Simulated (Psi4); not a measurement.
# HNCO (SMILES N=C=O) at wB97X/def2-TZVPP

What is the vertical singlet–triplet gap of HNCO at wB97X/def2-TZVPP? 

The calculation is run with Psi4 1.11.

**Experimental background.**

Double ionization of gaseous HNCO, studied in an effusive jet by photoelectron–photoelectron coincidence at a photon energy of 40.8 eV, sets in at 32.2 ± 0.2 eV and peaks at 32.8 ± 0.3 eV [1]. The peak is reported as the vertical energy, and is therefore the figure to set beside a calculation at the neutral geometry. With the help of a calculation, the band is assigned to the ³A″ ground state of HNCO²⁺, formed by removing one electron each from the 2a″ and 9a′ orbitals [1]. The vertical triple ionization energy is 65 ± 1 eV, derived from spectral onsets in multi-electron coincidence measurements involving C 1s hole and core–valence states [1].

Infrared bands of the monomer isolated in solid argon at 10 K lie at 3511.5 cm⁻¹ (N–H stretch, in a region containing a Fermi resonance doublet), 770.0 cm⁻¹ (HNC bend) and 573.5 cm⁻¹ (NCO bend) [4]. The antisymmetric NCO stretch is at 2259.0 cm⁻¹ [3][4]. For the N–H stretch, anharmonicity places the observed fundamental well below the harmonic frequency, and the argon matrix lowers it by roughly a further 30 cm⁻¹ from the gas-phase position.

A pure HNCO multilayer on gold at 17 K, examined by reflection–absorption infrared spectroscopy, absorbs at 2240 cm⁻¹ (N=C=O asymmetric stretch) and at 3231, 3362 and 3554 cm⁻¹, all three assigned to N–H stretching [2]. These bands belong to the molecular solid and not to the free molecule; hydrogen bonding probably accounts for the two lower N–H positions. The 3554 cm⁻¹ band lies above that of the argon-isolated monomer, which is unusual for a hydrogen-bonded N–H stretch and makes its assignment doubtful.

Sources

[1] "Double and triple ionization of isocyanic acid" (2019, arXiv:1908.11441)
[2] "Hydrogenation at low temperatures does not always lead to saturation: the case of HNCO" (2015, arXiv:1502.03282)
[3] "Structure and IR Spectroscopic Properties of HNCO Complexes with SO2 Isolated in Solid Argon" (2021, doi:10.3390/molecules26216441)
[4] "Experimental FTIR-MI and Theoretical Studies of Isocyanic Acid Aggregates" (2023, doi:10.3390/molecules28031430)

The runs below aren't set against these values.

### Step 1. The system as given

The species is HNCO (4 atoms), meant as a singlet with charge 0. SMILES: `N=C=O`. Geometry: relaxed at PBE0-D4/def2-TZVP.

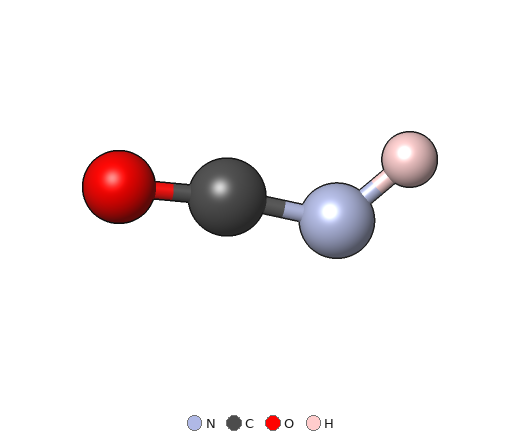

The structure, seen from a chosen angle (nitrogen light blue, carbon dark grey, oxygen red, hydrogen pink).

### Step 2. Energy and gradient at wB97X/def2-TZVPP

chno.xyz

```xyz
4
CHNO
N      0.505000    -0.390800    -0.422600
C     -0.462300     0.160800     0.046400
O     -1.461800     0.645200     0.383400
H      1.419000    -0.415200    -0.007200
```

run_ase.py

```python
import numpy as np
from ase.calculators.psi4 import Psi4
from ase.io import read

mol = read('chno.xyz')
calc = Psi4(atoms=mol, method='wb97x', basis='def2-TZVPP', memory='1600MB', num_threads=1, charge=0, multiplicity=1, label='chno', reference='rks')
calc.psi4.set_options({'puream': True, 'e_convergence': 1e-09, 'd_convergence': 1e-08, 'scf_type': 'pk', 'dft_radial_points': 99, 'dft_spherical_points': 590})
mol.calc = calc

forces = mol.get_forces()
print(f'energy: {mol.get_potential_energy():.6f} eV')
print('forces / eV A^-1')
print(np.round(forces, 5))
```

The run is started by

```sh
$ python run_ase.py
```

chno.dat:

```text
[...]
  Running in c1 symmetry.
[...]
  Nuclear repulsion =   59.480594069378860
[...]
  Multiplicity = 1
[...]
  Nalpha       = 11
  Nbeta        = 11
[...]
    Number of basis functions: 107
[...]
   @RKS iter   1:  -168.56770824384074   -5.57267e-01   5.99134e-03 ADIIS/DIIS
[...]
   @RKS iter  12:  -168.70959960311046   -1.93268e-12   2.55460e-09 DIIS
[...]
    Orbital Energies [Eh]
    ---------------------
    Doubly Occupied:
       1A    -19.252132     2A    -14.418266     3A    -10.406554
       4A     -1.250014     5A     -1.079724     6A     -0.726099
       7A     -0.630894     8A     -0.591617     9A     -0.585364
      10A     -0.438281    11A     -0.413294
[...]
  @RKS Final Energy:  -168.70959960311046
   => Energetics <=
    Nuclear Repulsion Energy =             59.4805940693788600
    One-Electron Energy =                -346.6983097630455859
    Two-Electron Energy =                 133.6032002603805324
    DFT Exchange-Correlation Energy =     -15.0950841698242826
    Empirical Dispersion Energy =           0.0000000000000000
    VV10 Nonlocal Energy =                  0.0000000000000000
    Total Energy =                       -168.7095996031104619
[...]
 Multipole Moments:
 ------------------------------------------------------------------------------------
     Multipole            Electronic (a.u.)      Nuclear  (a.u.)        Total (a.u.)
 ------------------------------------------------------------------------------------
 L = 1.  Multiply by 2.5417464519 to convert [e a0] to [Debye]
 Dipole X            :         -0.9705420            1.7679693            0.7974273
 Dipole Y            :          0.4479460           -0.5238936           -0.0759476
 Dipole Z            :          0.2882097           -0.0203745            0.2678352
 Magnitude           :                                                    0.8446266
[...]
  -Total Gradient:
     Atom            X                  Y                   Z
    ------   -----------------  -----------------  -----------------
       1       -0.001364217255    -0.000383558372    -0.001332511781
       2        0.001384566576     0.000112134212     0.000851814413
       3       -0.001511811004     0.000336122446    -0.000157123660
       4        0.001511850043    -0.000081864243     0.000618364529
[...]
```

On the terminal:

```text
Memory set to   1.490 GiB by Python driver.
  Threads set to 1 by Python driver.

  Memory set to   1.490 GiB by Python driver.
  Threads set to 1 by Python driver.
energy: -4590.822041 eV
forces / eV A^-1
[[ 0.07015  0.01972  0.06852]
 [-0.0712  -0.00577 -0.0438 ]
 [ 0.07774 -0.01728  0.00808]
 [-0.07774  0.00421 -0.0318 ]]
```

It took 21 s on 1 thread of Intel Xeon 6975P-C (Granite Rapids), shared host; peak memory 0.73 GiB.

### Step 3. The triplet at the same level

chno.json

```json
{
  "schema_name": "qcschema_input",
  "schema_version": 1,
  "molecule": {
    "schema_name": "qcschema_molecule",
    "schema_version": 2,
    "symbols": ["N", "C", "O", "H"],
    "geometry": [0.95431169, -0.73850497, -0.79859826, -0.87362039, 0.30386796, 0.08768329, -2.76240165, 1.2192513, 0.724521, 2.68152137, -0.78461429, -0.01360603],
    "molecular_charge": 0,
    "molecular_multiplicity": 3,
    "fix_symmetry": "c1",
    "fix_com": true,
    "fix_orientation": true
  },
  "driver": "gradient",
  "model": {
    "method": "wb97x",
    "basis": "def2-TZVPP"
  },
  "keywords": {
    "reference": "uks",
    "puream": true,
    "e_convergence": 1e-09,
    "d_convergence": 1e-08,
    "scf_type": "pk",
    "dft_radial_points": 99,
    "dft_spherical_points": 590,
    "maxiter": 200,
    "scf_properties": ["QUADRUPOLE", "WIBERG_LOWDIN_INDICES", "DIPOLE"]
  }
}
```

The run is started by

```sh
$ psi4 --qcschema chno.json -n 1 --memory 1600MB
```

stdout (excerpt; [...] marks lines left out):

```text
[...]
                   'protocols': {'error_correction': {'default_policy': True, 'policies': None},
                                 'native_files': 'none',
[...]
  Running in c1 symmetry.
[...]
  Nuclear repulsion =   59.480594072200560
[...]
  Multiplicity = 3
[...]
  Nalpha       = 12
  Nbeta        = 10
[...]
    Number of basis functions: 107
[...]
   @UKS iter   1:  -168.39305181610803   -3.82610e-01   4.23995e-03 ADIIS/DIIS
[...]
   @UKS iter  19:  -168.47751846215675   -8.89600e-12   8.75668e-09 DIIS
[...]
   @S^2 Observed:                2.023309210E+00
[...]
  @UKS Final Energy:  -168.47751846215675
   => Energetics <=
    Nuclear Repulsion Energy =             59.4805940722005602
    One-Electron Energy =                -346.3536743133379900
    Two-Electron Energy =                 133.5150826106851980
    DFT Exchange-Correlation Energy =     -15.1195208317045271
    Empirical Dispersion Energy =           0.0000000000000000
    VV10 Nonlocal Energy =                  0.0000000000000000
    Total Energy =                       -168.4775184621567519
[...]
 Multipole Moments:
 ------------------------------------------------------------------------------------
     Multipole            Electronic (a.u.)      Nuclear  (a.u.)        Total (a.u.)
 ------------------------------------------------------------------------------------
 L = 1.  Multiply by 2.5417464519 to convert [e a0] to [Debye]
 Dipole X            :         18.7039543          -17.9792323            0.7247219
 Dipole Y            :         -5.7821828            5.6230691           -0.1591137
 Dipole Z            :         -0.6307166            0.7184739            0.0877573
 Magnitude           :                                                    0.7471549
 L = 2.  Multiply by 1.3450342976 to convert [e a0^2] to [Debye ang]
 Quadrupole XX       :        -91.8520328           79.1917110          -12.6603218
 Quadrupole XY       :         36.3697441          -35.5745934            0.7951507
[...]
  -Total Gradient:
     Atom            X                  Y                   Z
    ------   -----------------  -----------------  -----------------
       1       -0.067518089534     0.082411176287     0.108609487663
       2       -0.013502675978    -0.035136447540    -0.067460417550
       3        0.108830799582    -0.039992474501    -0.014650380045
       4       -0.027792458660    -0.007299084890    -0.026518975634
[...]
```

The result, in JSON:

```text
{
 "driver": "gradient",
 "model": {
  "method": "wb97x",
  "basis": "def2-TZVPP"
 },
 "success": true,
 "return_result": [-0.0675180895335109, 0.08241117628736738, 0.10860948766287368, -0.01350267597811157, -0.03513644754006004, -0.06746041755039925, 0.10883079958221736, -0.03999247450093685, -0.014650380044722078, -0.027792458659912894, -0.007299084889701447, -0.02651897563445385],
 "properties": {
  "calcinfo_nbasis": 107,
  "calcinfo_nmo": 107,
  "calcinfo_nalpha": 12,
  "calcinfo_nbeta": 10,
  "calcinfo_natom": 4,
  "nuclear_repulsion_energy": 59.48059407220056,
  "return_energy": -168.47751846215675,
  "return_gradient": [-0.0675180895335109, 0.08241117628736738, 0.10860948766287368, -0.01350267597811157, -0.03513644754006004, -0.06746041755039925, 0.10883079958221736, -0.03999247450093685, -0.014650380044722078, -0.027792458659912894, -0.007299084889701447, -0.02651897563445385],
  "scf_one_electron_energy": -346.353674313338,
  "scf_two_electron_energy": 133.5150826106852,
  "scf_xc_energy": -15.119520831704527,
  "scf_dipole_moment": [0.7247219250413899, -0.15911371820486941, 0.08775731993655733],
  "scf_total_energy": -168.47751846215675,
  "scf_total_gradient": [-0.0675180895335109, 0.08241117628736738, 0.10860948766287368, -0.01350267597811157, -0.03513644754006004, -0.06746041755039925, 0.10883079958221736, -0.03999247450093685, -0.014650380044722078, -0.027792458659912894, -0.007299084889701447, -0.02651897563445385],
  "scf_iterations": 19
 }
}
```

Run time: 33 s. Hardware: 1 thread of Intel Xeon 6975P-C (Granite Rapids), shared host; peak memory 0.72 GiB.

### Step 4. Summary of results

At wB97X/def2-TZVPP:

| quantity | value |
| --- | --- |
| singlet: total energy | -168.70960 Eh |
| singlet: dipole moment | 2.15 D |
| singlet: HOMO energy | -11.25 eV |
| singlet: LUMO energy | 2.55 eV |
| singlet: HOMO–LUMO gap | 13.79 eV |
| singlet: largest force on an atom | 0.100 eV/Å |
| triplet: total energy | -168.47752 Eh |
| triplet: dipole moment | 1.90 D |
| triplet: HOMO energy (highest over α and β) | -4.89 eV |
| triplet: LUMO energy (lowest over α and β) | -3.62 eV |
| triplet: ⟨S²⟩ | 2.023 |
| triplet: largest force on an atom | 7.823 eV/Å |
| vertical energy of the triplet above the singlet | 6.315 eV |

In words: At this shape the triplet lies 6.32 eV (146 kcal/mol) above the singlet.
